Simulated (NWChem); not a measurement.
# CH2N2 (cyanamide) at B3LYP/6-31G(d) (Cartesian functions)

We compute energy and forces of CH2N2 (cyanamide). 

Program for the calculation: NWChem 7.3.0.

**Measured values to compare with.**

NIST CCCBDB quotes, for the gas: dipole moment 4.32 D.

The results are compared with them further down.

### 1 The structure to begin with

The species is CH2N2 (5 atoms), meant as a singlet with charge 0. As SMILES, `N#CN`. The shape is that of a PBE0-D4/def2-TZVP optimisation.

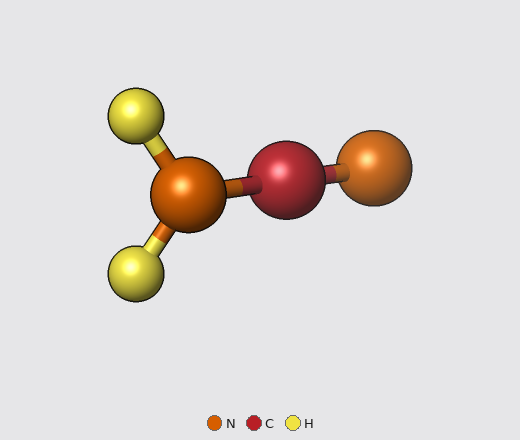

The structure, seen from a chosen angle (nitrogen orange, carbon red, hydrogen yellow).

### 2 Energy and gradient at B3LYP/6-31G(d) (Cartesian functions)

ch2n2.nw

```
start ch2n2
title "CH2N2 gradient"
memory stack 880 mb heap 220 mb global 1100 mb

geometry units au noautosym nocenter noautoz
  N   0.84623826 -2.40093484  2.54264540
  C   0.40957924 -0.98980075  0.93796556
  N  -0.01504222  0.59307165 -0.98014425
  H  -1.70075351  0.38760173 -1.84558212
  H   0.45999713  2.41006221 -0.65492238
end

basis
  * library 6-31G*
end

dft
  xc b3lyp
  grid xfine
  convergence energy 1e-08
  iterations 100
  mulliken
  print medium
end

task dft gradient
```

The run is started by

```console
$ nwchem ch2n2.nw > ch2n2.out
```

Output:

```text
Northwest Computational Chemistry Package (NWChem) 7.3.0
             --------------------------------------------------------

           Job information
           ---------------

    nwchem branch   = 7.3.0
    use scalapack   = T
    input           = ch2n2.nw
    prefix          = ch2n2.
    data base       = ./ch2n2.db
    status          = startup
    nproc           =        1

           Memory information
           ------------------

    heap     =     28835838 doubles =      220.0 Mbytes
    stack    =    115343355 doubles =      880.0 Mbytes
    global   =    144179200 doubles =     1100.0 Mbytes (distinct from heap & stack)
    total    =    288358393 doubles =     2200.0 Mbytes
    verify   = yes
    hardfail = no

           Directory information
           ---------------------

  0 permanent = .
  0 scratch   = .

                                NWChem Input Module
                                -------------------

                                  CH2N2 gradient
                                  --------------

                             Geometry "geometry" -> ""
                             -------------------------

 Output coordinates in a.u. (scale by  1.000000000 to convert to a.u.)

  No.       Tag          Charge          X              Y              Z
 ---- ---------------- ---------- -------------- -------------- --------------
    1 N                    7.0000     0.84623826    -2.40093484     2.54264540
    2 C                    6.0000     0.40957924    -0.98980075     0.93796556
    3 N                    7.0000    -0.01504222     0.59307165    -0.98014425
    4 H                    1.0000    -1.70075351     0.38760173    -1.84558212
    5 H                    1.0000     0.45999713     2.41006221    -0.65492238

      Atomic Mass
      -----------

      N                 14.003070
      C                 12.000000
      H                  1.007825

 Effective nuclear repulsion energy (a.u.)      59.5965202666

            Nuclear Dipole moment (a.u.)
            ----------------------------
        X                 Y               Z
 ---------------- ---------------- ----------------
     7.0350913400   -15.7961828900    14.0647969100

            XYZ format geometry
            -------------------
     5
 geometry
 N                     0.44781003    -1.27052009     1.34551010
 C                     0.21674002    -0.52378004     0.49635003
 N                    -0.00796000     0.31384002    -0.51867004
 H                    -0.90000006     0.20511002    -0.97664007
 H                     0.24342002     1.27535009    -0.34657002

 ==============================================================================
                                internuclear distances
 ------------------------------------------------------------------------------
       center one      |      center two      | atomic units |       a.u.
 ------------------------------------------------------------------------------
    2 C                |   1 N                |     2.18105  |     2.18105
    3 N                |   2 C                |     2.52288  |     2.52288
    4 H                |   3 N                |     1.90600  |     1.90600
    5 H                |   3 N                |     1.90601  |     1.90601
 ------------------------------------------------------------------------------
                         number of included internuclear distances:          4
 ==============================================================================

 ==============================================================================
                                 internuclear angles
 ------------------------------------------------------------------------------
        center 1       |       center 2       |       center 3       |  degrees
 ------------------------------------------------------------------------------
    1 N                |   2 C                |   3 N                |   177.43
    2 C                |   3 N                |   4 H                |   115.24
    2 C                |   3 N                |   5 H                |   115.24
    4 H                |   3 N                |   5 H                |   113.62
 ------------------------------------------------------------------------------
                            number of included internuclear angles:          4
 ==============================================================================

 Summary of "ao basis" -> "" (cartesian)
 ------------------------------------------------------------------------------
       Tag                 Description            Shells   Functions and Types
 ---------------- ------------------------------  ------  ---------------------
 *                           6-31G*                   on all atoms

                                 NWChem DFT Module
                                 -----------------

                                  CH2N2 gradient

                      Basis "ao basis" -> "ao basis" (cartesian)
                      -----
  [basis functions not shown]

 Summary of "ao basis" -> "ao basis" (cartesian)
 ------------------------------------------------------------------------------
       Tag                 Description            Shells   Functions and Types
 ---------------- ------------------------------  ------  ---------------------
 N                           6-31G*                  6       15   3s2p1d
 C                           6-31G*                  6       15   3s2p1d
 H                           6-31G*                  2        2   2s

[... 10 lines left out ...]
  convergence criterion.
[... 1 line left out ...]
  convergence criterion.
[... 15 lines left out ...]
          Convergence on energy requested:  1.00D-08
          Convergence on density requested:  1.00D-05
          Convergence on gradient requested:  5.00D-04
[... 22 lines left out ...]
          Spatial weights used:  Erf1
[... 1 line left out ...]
          Convergence Information
[... 1 line left out ...]
          Convergence aids based upon iterative change in
          total energy or number of iterations.
[... 55 lines left out ...]
   convergence    iter        energy       DeltaE   RMS-Dens  Diis-err    time
[... 14 lines left out ...]
         Total DFT energy =     -148.779539705158
      One electron energy =     -318.468428050420
           Coulomb energy =      130.035790608352
    Exchange-Corr. energy =      -19.943422529717
 Nuclear repulsion energy =       59.596520266627
[... 5 lines left out ...]
                       DFT Final Molecular Orbital Analysis
[... 321 lines left out ...]
[... 4 lines of this table left out ...]
              MO Center=  9.4D-02, -4.7D-02, -9.0D-02, r^2= 2.1D+00
   Bfn.  Coefficient  Atom+Function         Bfn.  Coefficient  Atom+Function
  ----- ------------  ---------------      ----- ------------  ---------------
    36      3.478713  3 N  s                  6      2.608432  1 N  s
    21     -2.330094  2 C  s                 40     -1.401800  3 N  dxx
    43     -1.369047  3 N  dyy               45     -1.354083  3 N  dzz
[... 4 lines of this table left out ...]
              MO Center=  3.4D-01, -9.4D-01,  9.8D-01, r^2= 2.1D+00
   Bfn.  Coefficient  Atom+Function         Bfn.  Coefficient  Atom+Function
  ----- ------------  ---------------      ----- ------------  ---------------
     6     10.942655  1 N  s                 36     -6.899250  3 N  s
    24     -6.052438  2 C  pz                23      5.193580  2 C  py
    21     -2.784149  2 C  s                  9     -2.230014  1 N  pz
[... 4 lines of this table left out ...]
              MO Center=  1.8D-01, -3.9D-01,  3.4D-01, r^2= 1.2D+00
   Bfn.  Coefficient  Atom+Function         Bfn.  Coefficient  Atom+Function
  ----- ------------  ---------------      ----- ------------  ---------------
     6      3.942670  1 N  s                 36     -3.088353  3 N  s
    17      2.340383  2 C  s                 24     -2.214678  2 C  pz
    30     -2.135242  2 C  dzz               23      1.899189  2 C  py
    28     -1.878353  2 C  dyy               29      1.523899  2 C  dyz
    25     -1.286088  2 C  dxx                9     -0.999582  1 N  pz

     ---------------------------------------------
      Total Density - Mulliken Population Analysis
     ---------------------------------------------

    Atom       Charge   Shell Charges
 -----------   ------   -------------------------------------------------------
    1 N    7     7.44   1.99  0.84  2.28  1.07  1.28 -0.02
    2 C    6     5.53   1.99  0.73  2.03  0.20  0.58  0.01
    3 N    7     7.75   1.99  0.77  2.58  0.85  1.54  0.03
    4 H    1     0.63   0.50  0.14
    5 H    1     0.63   0.50  0.14

     -------------------------------------------
      Total Density - Lowdin Population Analysis
     -------------------------------------------

    Atom       Charge   Shell Charges
 -----------   ------   -------------------------------------------------------
    1 N    7     7.17   1.98  0.57  2.09  0.48  1.47  0.58
    2 C    6     5.99   1.97  0.37  1.80  0.25  1.08  0.52
    3 N    7     7.45   1.98  0.50  2.39  0.36  1.68  0.53
    4 H    1     0.70   0.45  0.24
    5 H    1     0.70   0.45  0.24

 center of mass
 --------------
 x =   0.36418682 y =  -0.81799676 z =   0.72855842

 moments of inertia (a.u.)
 ------------------
         171.390445944405          20.469296115114         -26.656811796953
          20.469296115114         105.699509706413          82.034081337072
         -26.656811796953          82.034081337072          84.889159802789

     Multipole analysis of the density
     ---------------------------------

     L   x y z        total         alpha         beta         nuclear
     -   - - -        -----         -----         ----         -------
     0   0 0 0     -0.000000    -11.000000    -11.000000     22.000000

     1   1 0 0     -0.664755     -3.849923     -3.849923      7.035091
[... 8 lines of this table left out ...]
     2   0 0 2    -15.602094    -38.347983    -38.347983     61.093872

            General Information
            -------------------
          SCF calculation type: DFT
          Wavefunction type:  closed shell.
          No. of atoms     :     5
          No. of electrons :    22
           Alpha electrons :    11
            Beta electrons :    11
          Charge           :     0
          Spin multiplicity:     1
          Use of symmetry is: off; symmetry adaption is: off
          Maximum number of iterations: 100
          AO basis - number of functions:    49
                     number of shells:    22
          Convergence on energy requested:  1.00D-08
          Convergence on density requested:  1.00D-05
          Convergence on gradient requested:  5.00D-04

              XC Information
              --------------
                         B3LYP Method XC Potential
                     Hartree-Fock (Exact) Exchange  0.200
                        Slater Exchange Functional  0.800 local
                    Becke 1988 Exchange Functional  0.720 non-local
              Lee-Yang-Parr Correlation Functional  0.810
                  VWN I RPA Correlation Functional  0.190 local

             Grid Information
             ----------------
          Grid used for XC integration:  xfine
          Radial quadrature: Mura-Knowles
          Angular quadrature: Lebedev.
          Tag              B.-S. Rad. Rad. Pts. Rad. Cut. Ang. Pts.
          ---              ---------- --------- --------- ---------
          N                   0.65      100           9.0      1454
          C                   0.70      100           7.0      1454
          H                   0.35      100           8.0      1202
          Grid pruning is: on
          Number of quadrature shells:   500
          Spatial weights used:  Erf1

          Convergence Information
          -----------------------
          Convergence aids based upon iterative change in
          total energy or number of iterations.
          Levelshifting, if invoked, occurs when the
          HOMO/LUMO gap drops below (HL_TOL):  1.00D-02
          DIIS, if invoked, will attempt to extrapolate
          using up to (NFOCK): 10 stored Fock matrices.

                    Damping( 0%)  Levelshifting(0.5)       DIIS
                  --------------- ------------------- ---------------
          dE  on:    start            ASAP                start
          dE off:    2 iters        100 iters           100 iters

      Screening Tolerance Information
      -------------------------------
          Density screening/tol_rho:  1.00D-11
          AO Gaussian exp screening on grid/accAOfunc:  18
          CD Gaussian exp screening on grid/accCDfunc:  20
          XC Gaussian exp screening on grid/accXCfunc:  20
          Schwarz screening/accCoul:  1.00D-09

                            NWChem DFT Gradient Module
                            --------------------------

                                  CH2N2 gradient

  charge          =   0.00
  wavefunction    = closed shell

                         DFT ENERGY GRADIENTS

    atom               coordinates                        gradient
                 x          y          z           x          y          z
   1 N       0.846238  -2.400935   2.542645   -0.005753   0.018778  -0.021455
   2 C       0.409579  -0.989801   0.937966    0.003487  -0.010917   0.012214
   3 N      -0.015042   0.593072  -0.980144   -0.001248  -0.002914   0.007199
   4 H      -1.700754   0.387602  -1.845582    0.003839  -0.000527   0.002168
   5 H       0.459997   2.410062  -0.654922   -0.000325  -0.004419  -0.000126

                 ----------------------------------------
                 |  Time  |  1-e(secs)   |  2-e(secs)   |
                 ----------------------------------------
                 |  CPU   |       0.00   |       1.04   |
                 ----------------------------------------
                 |  WALL  |       0.00   |       1.04   |
                 ----------------------------------------

 Task  times  cpu:       20.8s     wall:       20.8s
 Total times  cpu:       20.8s     wall:       20.8s
```

It took 22 s on 1 thread of Intel Xeon Platinum 8259CL at 2.50GHz (Skylake/Cascade Lake), shared host; peak memory 0.13 GiB.

### 3 What came out

Level: B3LYP/6-31G* (Cartesian functions).

```
                quantity          value
            total energy  -148.77954 Eh
           dipole moment         4.53 D
             HOMO energy       -7.39 eV
             LUMO energy        1.06 eV
           HOMO–LUMO gap        8.44 eV
largest force on an atom     1.496 eV/Å
```

In words: Mulliken charges run from -0.75 on N3 to +0.47 on C2; they depend strongly on the basis. The largest force is 1.50 eV/Å: the shape isn't a stationary point for this species at this level. The measured dipole moment is 4.32 D (NIST CCCBDB); the computed value is 0.21 D (5 %) too high.
